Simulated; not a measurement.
# F on a Hf(001) slab cut from the P6_3/mmc phase: an adsorbate along a line and in height

Method: DFT PBE, scalar-relativistic, plane waves, PAW.

## (1) The starting structure

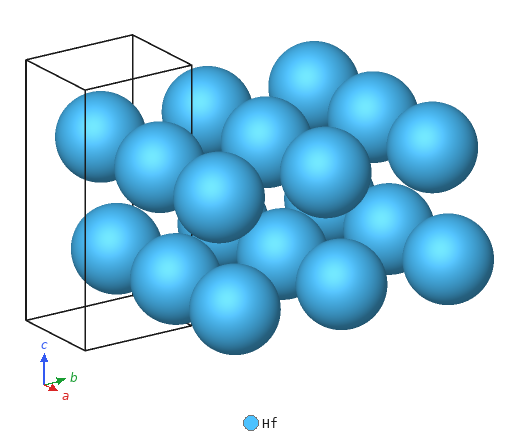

The starting structure, seen slightly off an axis (hafnium blue). 3×3×1 cells are drawn. Atoms on the faces are drawn again on the opposite ones.

Coordinates:

```cif
data_structure
_symmetry_space_group_name_H-M 'P6_3/mmc'
_symmetry_Int_Tables_number 194
_cell_length_a 3.2048
_cell_length_b 3.2048
_cell_length_c 5.0677
_cell_angle_alpha 90.000
_cell_angle_beta 90.000
_cell_angle_gamma 120.000
_cell_volume 45.08
loop_
_atom_site_label
_atom_site_type_symbol
_atom_site_symmetry_multiplicity
_atom_site_Wyckoff_symbol
_atom_site_fract_x
_atom_site_fract_y
_atom_site_fract_z
_atom_site_occupancy
Hf1 Hf 2 c 0.33333 0.66667 0.25000 1
```

This cell was relaxed beforehand with the same method: volume 22.54 Å³/atom, gap on the mesh none (metal).

## (4) Plan of the scan

Atoms count from 1 in the order of the input.

F is moved along a line over the surface and along the normal, above a rigid substrate.

- position of F5 along the long diagonal of the hexagonal surface cell, from above Hf4: 9 values from 0.00 to 4.93 Å, periodic
- height of F5 above the plane of Hf4: 8 values from 0.95 to 4.07 Å

Nothing else is relaxed. Points are written as (first, second).

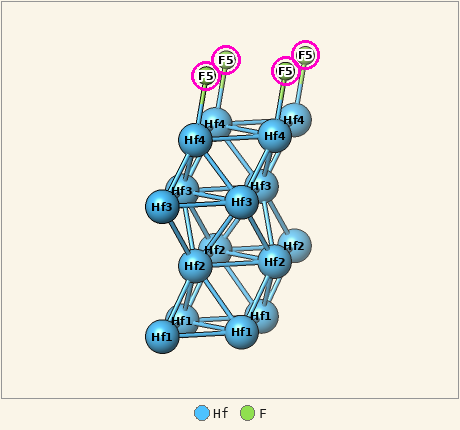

The geometry at (4.93 Å, 2.47 Å). Rings mark the moved atoms.

(The set-up runs are not shown.)

## (5) Point (4.93 Å, 2.47 Å)

input.yaml

```yaml
crystal:
  lattice:
    - [3.2048170381, 0.0, 0.0]
    - [-1.602408519, 2.7754529695, 0.0]
    - [0.0, 0.0, 24.5281466259]
  atoms:
    - { symbol: Hf, position: [0.6666666667, 0.3333333333, 0.1630779553] }
    - { symbol: Hf, position: [0.3333333333, 0.6666666667, 0.2663815885] }
    - { symbol: Hf, position: [0.6666666667, 0.3333333333, 0.3732987945] }
    - { symbol: Hf, position: [0.3333333333, 0.6666666667, 0.4699966451] }
    - { symbol: F, position: [1.2222222222, -0.2222222222, 0.5706972826] }
basis:
  ecutwfc: 420
kpoints:
  mp_grid: { grid: [9, 9, 1] }
hamiltonian:
  xc: pbe
scf:
  occupations: { method: gaussian, width: 0.1 }
output:
  forces: true
  eigenvalues: true
efield:
  axis: 3
  dipole_correction: true
  ramp_width: 0.04
```

The run is started by

```console
$ dft run input.yaml --threads 1 --pin off --max-ram 3072MiB --backend cpu --events-out ev --progress --plain --runs-dir out
```

**Question.** How long does this run take on 1 thread of Arm Neoverse V2, shared host, and how much memory does it need?

About 34 s, with a peak of 0.56 GiB.
